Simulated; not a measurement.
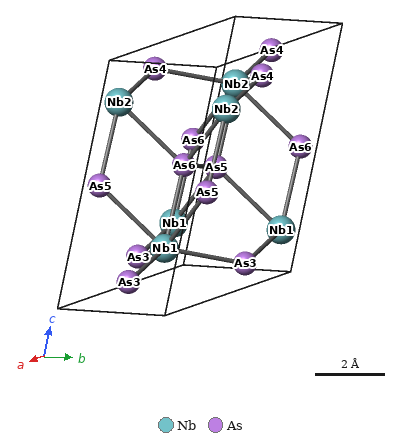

The structure as given in the input (ball-and-stick view of the cell 2 times as large as that of the calculation, set on its symmetry axes, seen slightly off an axis; atoms are numbered from 1 in the order of the input).

**NbAs$_{2}$: Wannier-function calculation**

The run: Wannier-function calculation of NbAs$_{2}$ (C2/m, 6 atoms in the cell). Method and program: maximally localised Wannier functions of PBE bands, plane waves, PAW, no spin polarisation.

The structure derives from an entry of the Crystallography Open Database. The geometry comes from this level: r2SCAN. It belongs to a series of runs on one base structure; here: metal d. Figures and captions count atoms from 1; the log counts them from 0 in places.

### Input file
```yaml
crystal:
  lattice:
    - [4.6869267592, -1.7090681984, -0.0088212422]
    - [4.6869267592, 1.7090681984, -0.0088212422]
    - [-3.8461284748, 0.0, 6.8299962834]
  atoms:
    - { symbol: Nb, position: [0.1575064183, 0.1575064183, 0.1965646607] }
    - { symbol: Nb, position: [0.8424935817, 0.8424935817, 0.8034353393] }
    - { symbol: As, position: [0.4053160624, 0.4053160624, 0.1051326098] }
    - { symbol: As, position: [0.5946839376, 0.5946839376, 0.8948673902] }
    - { symbol: As, position: [0.8594566003, 0.8594566003, 0.471298927] }
    - { symbol: As, position: [0.1405433997, 0.1405433997, 0.528701073] }
kpoints:
  mp_grid: { grid: [6, 6, 4] }
  band_path:
    path:
      - [[0.0, 0.0, 0.0], [-0.2938757726164, 0.2938757726164, 3.457048725151e-18]]
      - [[-0.7061242273836, -0.2938757726164, 1.331828323702e-16], [-0.5, -0.5, 1.331828323702e-16], [0.0, 0.0, 0.0], [-0.5, -0.5, 0.5], [-0.731955965992, -0.268044034008, 0.5]]
      - [[-0.268044034008, 0.268044034008, 0.5], [-1.83411369966e-19, -5.628363055477e-20, 0.5], [0.0, 0.0, 0.0]]
      - [[-0.5, 5.543679927352e-18, 0.5], [0.0, 0.0, 0.0], [-0.5, 1.007751095934e-17, 6.659141618511e-17]]
    npoints: 10
hamiltonian:
  xc: pbe
scf:
  occupations: { method: fermi_dirac, width: 0.02 }
  n_extra_bands: 6
output:
  forces: false
  stress: false
  eigenvalues: true
  wannier:
    kmesh: [6, 6, 4]
    projections: [{ species: Nb, l: d, shell: 4 }]
    minimise: true
    write_hr: true
    conv_tol: 1.0e-08
    max_iter: 3000
```

### File wannier.win
```
! dft wannier90 interface
! projections by site (counted from 0) and shell: 0 4D, 1 4D
! states of the run's bands (counted from 1): combinations of 33-50
! their least projectability: 0.2528
num_bands = 10
num_wann  = 10
num_iter  = 2000
conv_tol = 1e-8
conv_window = 5
guiding_centres = true
shell_list = 1 2 4 3
write_hr = true

begin unit_cell_cart
Ang
             4.6869267592            -1.7090681984            -0.0088212422
             4.6869267592             1.7090681984            -0.0088212422
            -3.8461284748                      0.0             6.8299962834
end unit_cell_cart

begin atoms_frac
Nb              0.1575064183             0.1575064183             0.1965646607
Nb              0.8424935817             0.8424935817             0.8034353393
As              0.4053160624             0.4053160624             0.1051326098
As              0.5946839376             0.5946839376             0.8948673902
As              0.8594566003             0.8594566003              0.471298927
As              0.1405433997             0.1405433997              0.528701073
end atoms_frac

mp_grid = 6 6 4
```

Launch command:
```bash
dft run input.yaml --threads 4 --pin off --max-ram 5529MiB --backend cpu --events-out ev --progress --plain --runs-dir out
```

### The program's output
```
scf.n_extra_bands = 6 over 43 filled bands (N_el = 86.0): the run solves 49 bands
Engine: dft, aarch64-unknown-linux-gnu
Pseudopotentials: kind: paw
Pseudopotential: Nb, paw, valence charge 13, recommended cutoff 420 eV (normal), Nb.paw
Pseudopotential: As, paw, valence charge 15, recommended cutoff 420 eV (normal), As.paw
Functional definition: PBE
  parameter kappa = 0.804
  parameter beta = 0.06672455060314922
  exchange = pbe_x(kappa = kappa, mu = beta*pi^2/3)
  correlation = pbe_c(beta = beta)
Crystal: 6 atoms, lattice volume = 109.304 Å³
Basis set: ecut = 420 eV, 2153 PW (Γ)
Bands: 49, of which v1, the nominal top of the filled ones, is band 43 counted from 1 (42 counted from 0)
Symmetry: 4 space group operations
Space group: C2/m (ITA 12), of the structure as read, at distance tolerance 4.8e-5 Å
k-points: 47 of 144
Non-local potential: Nb, projectors of the file, l = 0: 3, l = 1: 2, l = 2: 2, l = 3: 1
Non-local potential: As, projectors of the file, l = 0: 2, l = 1: 2, l = 2: 3, l = 3: 1
PAW form: soft (Blöchl's): semilocal exchange-correlation on the pseudo side does not see the compensation charge
PAW one-centre angular grid: Nb, 590 points (default); XC on 64 Gauss nodes
PAW one-centre angular grid: As, 590 points (default); XC on 64 Gauss nodes
Initial density: superposition of atomic densities (neutral atoms: chi_scale 0, normalization atom), corrected by the library's trained network
Initial wavefunctions: pseudopotential atomic-orbital guess
Functional: x = pbe(κ = 0.804, μ = 0.2195149727645171), c = pbe(β = 0.06672455060314922)
SCF iter   1: F=—  HF=-28532.323983 eV  |F-HF|=—  |Δ(HF+E_count)|=         —  Δρ=4.84e-3  dr2=1.21e-2  ethr=1.77e-3  ⟨swp⟩=6.2  Hψ=8536  notcnv=0
preconditioner: auto → Resta (q_TF=auto, 2.621 Å⁻¹)  ε∞=8.9  [insulator: Δε(μ)=0.111 eV  Ē_g=6.912 eV  σ=0.020 eV  W_gap=0.85  n_scr=30 (ndim 8)  ℏωp=19.5 eV  f_vac=0.000  D(μ)=0.71/eV (n_scr^D=2)  ε∞_Penn≈8.9]
SCF iter   2: F=—  HF=-28532.327176 eV  |F-HF|=—  |Δ(HF+E_count)|=   3.19e-3  Δρ=2.82e-3  dr2=4.17e-3  ethr=1.40e-5  ⟨swp⟩=2.0  Hψ=2980  notcnv=0  defer=67
SCF iter   3: F=—  HF=-28532.329471 eV  |F-HF|=—  |Δ(HF+E_count)|=   2.30e-3  Δρ=3.06e-4  dr2=9.34e-5  ethr=4.85e-6  ⟨swp⟩=2.2  Hψ=3824  notcnv=0  defer=67
SCF iter   4: F=—  HF=-28532.329439 eV  |F-HF|=—  |Δ(HF+E_count)|=   3.26e-5  Δρ=1.71e-4  dr2=2.28e-5  ethr=1.09e-7  ⟨swp⟩=2.0  Hψ=4161  notcnv=0  defer=67
SCF iter   5: F=—  HF=-28532.329449 eV  |F-HF|=—  |Δ(HF+E_count)|=   1.04e-5  Δρ=3.87e-5  dr2=1.32e-6  ethr=2.65e-8  ⟨swp⟩=2.0  Hψ=4161  notcnv=0  defer=67
SCF iter   6: F=—  HF=-28532.329448 eV  |F-HF|=—  |Δ(HF+E_count)|=   1.13e-6  Δρ=1.26e-5  dr2=2.02e-7  ethr=1.53e-9  ⟨swp⟩=2.0  Hψ=4162  notcnv=0  defer=67
SCF iter   7: F=-28532.329448 eV  HF=-28532.329448 eV  |F-HF|=2.68e-8  |Δ(HF+E_count)|=   9.23e-8  Δρ=3.94e-6  dr2=1.81e-8  ethr=1.16e-10  ⟨swp⟩=6.9  Hψ=6509  notcnv=0
SCF 1 converged in 7 iterations: F = -28532.329448 eV  dr2 = 1.81e-8
  greatest PAW one-centre occupation: 0.999 electrons in one spin orbital (limit 2), on the As atom at site 5 (counted from 0), in its partial waves of l = 2
```

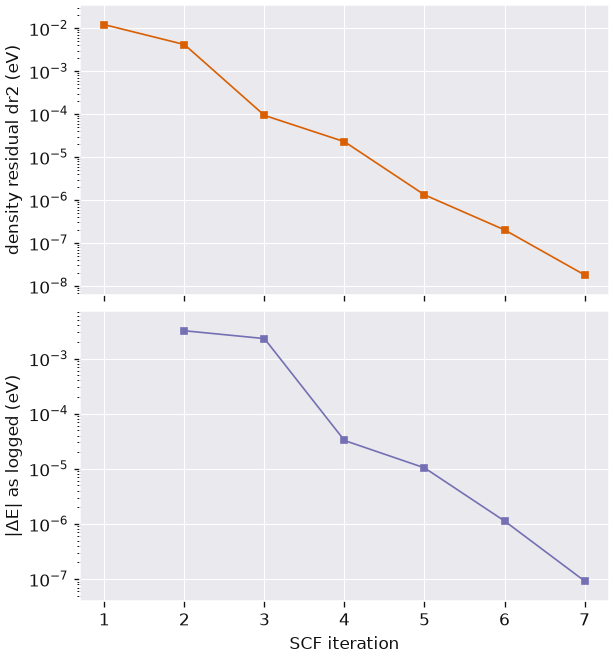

Convergence of the self-consistent field: density residual dr2 and size of the energy change against the SCF iteration. The residual falls at every step.

```
NSCF: frozen V_eff on 94 k-points
NSCF: frozen V_eff on 49 k-points
the Wannier pass solved 49 of the 144 points of its mesh, and has the states at the others by symmetry: states obtained by the crystal's operations at points that were solved too leave a residual of 3.55e-13 eV (read by the count's bands and the next), within 1.67e-5 eV
NSCF: frozen V_eff on 49 k-points
the Wannier pass solved 49 of the 144 points of its mesh, and has the states at the others by symmetry: states obtained by the crystal's operations at points that were solved too leave a residual of 6.00e-13 eV (read by the count's bands and the next), within 1.67e-5 eV
SCF converged after 7 iterations
Free energy (F): -28532.329448 eV
Harris-Foulkes:  -28532.329448 eV  (|F-HF|=2.68e-8)
Internal energy: -28532.328393 eV  (E = F + TS)
E sigma→0 (E₀):  -28532.328921 eV
Entropy (-TS):   -0.001055 eV (-0.176 meV/atom)
Fermi energy:    14.402371 eV
--- Per-component energies (eV) ---
  E_band       = -916.332638
  E_kinetic    = 1204.314310
  E_local      = -7433.441162  (includes V_loc(G=0)·N_el)
  E_nonlocal   = -2442.325185
  E_hartree    = 3895.525131
  E_xc         = -670.659273
  E_vxc        = -746.932674  (∫ρ·V_xc dr)
  E_paw        = -13488.979783  (= ΣΔE_a)
  E_vpaw       = 711.000569  (= ΣTr[D̂ρ^β])
  E_aug_tail   = 0.000047  (compensation charges beyond the density's cutoff)
  E_ewald      = -9596.762478
  E_smearing   = -0.001055  (= −TS)
  E_closure    = 0.000000  (closes the sum)
  Σ components = -28532.329448   (vs F -28532.329448, Δ=0.00e0)
--- Band table (eV; the first three rows and the last of 47) ---
  k-point 0: bands = ["-40.5518", "-40.5245", "-21.2019", "-21.1430", "-21.1376", "-21.1209", "-21.0920", "-21.0611", "-21.0463", "-21.0461", "-21.0389", "-21.0160", "-20.9158", "-20.9037", "-20.9002", "-20.8981", "-20.8846", "-20.8751", "-20.8738", "-20.8735", "-20.8670", "-20.8525", "-16.7905", "-16.6752", "-16.6467", "-16.5788", "-16.5505", "-16.4772", "0.7226", "2.5607", "4.3745", "5.9223", "8.5618", "9.3896", "9.8208", "11.8369", "12.4512", "12.5611", "12.6409", "12.6775", "13.3651", "13.5299", "14.2112", "15.1850", "15.5619", "16.2787", "17.1937", "17.4242", "17.9052"]
  k-point 1: bands = ["-40.5517", "-40.5247", "-21.2019", "-21.1430", "-21.1376", "-21.1210", "-21.0920", "-21.0611", "-21.0463", "-21.0461", "-21.0389", "-21.0160", "-20.9157", "-20.9037", "-20.9002", "-20.8981", "-20.8846", "-20.8751", "-20.8738", "-20.8735", "-20.8670", "-20.8526", "-16.7820", "-16.6798", "-16.6453", "-16.5800", "-16.5492", "-16.4828", "0.8814", "2.2052", "4.5341", "5.9336", "8.7308", "9.6529", "9.8215", "11.7580", "11.9605", "12.3198", "12.7428", "12.7950", "13.5666", "13.5927", "13.7966", "15.2547", "15.8739", "15.9819", "17.1507", "17.1560", "17.8965"]
  k-point 2: bands = ["-40.5515", "-40.5248", "-21.2019", "-21.1430", "-21.1376", "-21.1211", "-21.0920", "-21.0611", "-21.0464", "-21.0462", "-21.0389", "-21.0160", "-20.9156", "-20.9037", "-20.9002", "-20.8981", "-20.8846", "-20.8751", "-20.8738", "-20.8734", "-20.8670", "-20.8526", "-16.7724", "-16.6852", "-16.6439", "-16.5812", "-16.5481", "-16.4886", "1.1496", "1.7787", "4.6512", "5.9408", "9.0721", "9.5072", "10.2953", "10.9710", "12.3156", "12.4030", "12.4604", "12.6724", "13.1304", "13.9187", "14.1998", "14.4289", "16.3990", "16.5227", "16.5653", "17.0958", "17.5742"]
  k-point 46: bands = ["-40.5514", "-40.5246", "-21.2099", "-21.1769", "-21.1114", "-21.1029", "-21.0819", "-21.0746", "-21.0503", "-21.0427", "-21.0287", "-21.0238", "-20.9127", "-20.9056", "-20.9011", "-20.8980", "-20.8838", "-20.8776", "-20.8754", "-20.8745", "-20.8623", "-20.8519", "-16.7884", "-16.6979", "-16.6417", "-16.5823", "-16.5508", "-16.4786", "2.3403", "2.3826", "3.5098", "3.7740", "8.8648", "9.0417", "12.0548", "12.5099", "12.5377", "12.6223", "12.7628", "13.5154", "13.6794", "13.7527", "14.4650", "14.9330", "15.5894", "15.8096", "16.3667", "17.3058", "17.3827"]
Wannier search: line search 1 of at most 3000: gauge-dependent spread (as the search counts it) 2.6294843 Å², largest recent change 2.7e-1 Å² and fall left 9.1e-4 Å² against conv_tol 1.0e-8 Å², 0 stops escaped
```

### File wannier.spreads.toml
```
omega_i_ang2 = 49.45815375434212
omega_d_ang2 = 0.09615595377852118
omega_od_ang2 = 2.3261314378204907
omega_total_ang2 = 51.880441145941134
least_projectability = 0.25282443951344524
b_vectors_match_mmn = true
n_iter = 41
converged = true
rejected_fitted_steps = 0

[[wannier]]
r = [4.834404111322374, 0.000000028116969390985852, 5.500629919456406]
spread = 3.7960300507643367

[[wannier]]
r = [0.693321241795669, 0.00000006311223435272394, 1.3117237349856306]
spread = 3.796030082700469

[[wannier]]
r = [0.7146475026358075, -0.2005412074648221, 1.171503803968873]
spread = 5.169837224538289

[[wannier]]
r = [4.813076461707194, 0.20054095229741137, 5.640850220364004]
spread = 5.16983768679485

[[wannier]]
r = [4.813076447547489, -0.2005410202346522, 5.64085024595116]
spread = 5.169837928682895

[[wannier]]
r = [0.7146487665919378, 0.20054095406239805, 1.1715035671307727]
spread = 5.169838115465511

[[wannier]]
r = [4.781512431063453, 0.1334067236789587, 5.2739581057278775]
spread = 5.902245576755831

[[wannier]]
r = [0.7462134371448148, -0.13340680475942426, 1.5383945537873418]
spread = 5.902256858645972

[[wannier]]
r = [0.7462141490534492, 0.13340701504097774, 1.5383942663875068]
spread = 5.902258391947343

[[wannier]]
r = [4.781510659762134, -0.13340696076912675, 5.27396057925185]
spread = 5.902269229645675

[[curvature_check]]
after_line_search = 17
omega_tilde_before_ang2 = 2.5356187707242217
krylov_steps = 48
lowest_ritz_value_ang2 = -0.13955866354564672
residual_ang2 = 1.3446042313114607e-18
settled = true
first_negative_step = 4
curvature_along_ang2 = -0.13681593900723096
angle_rad = 0.604975072157676
omega_tilde_after_ang2 = 2.5092116655380545
outcome = "escaped"

[[curvature_check]]
after_line_search = 41
omega_tilde_before_ang2 = 2.4222873915990117
krylov_steps = 36
lowest_ritz_value_ang2 = 0.0490021804663473
residual_ang2 = 2.6349573450176037e-10
settled = true
outcome = "no-negative-curvature"
```

### Key numbers

```json
{"quantity": "outcome", "value": "converged"}
{"quantity": "space group (tolerance 0.01 Å)", "value": "C2/m (12)"}
{"quantity": "electrons treated", "value": "86"}
{"quantity": "free energy", "value": "−28532.3294 eV"}
{"quantity": "total spread of the Wannier functions", "value": "51.880 Å²"}
{"quantity": "Fermi energy", "value": "14.402 eV"}
{"quantity": "band gap", "value": "none (metallic)"}
{"quantity": "hardware", "value": "4 threads of Arm Neoverse V2, 24 GiB of memory available, shared host"}
{"quantity": "wall time", "value": "17 s (CPU time 65 s)"}
{"quantity": "peak memory", "value": "0.68 GiB"}
```
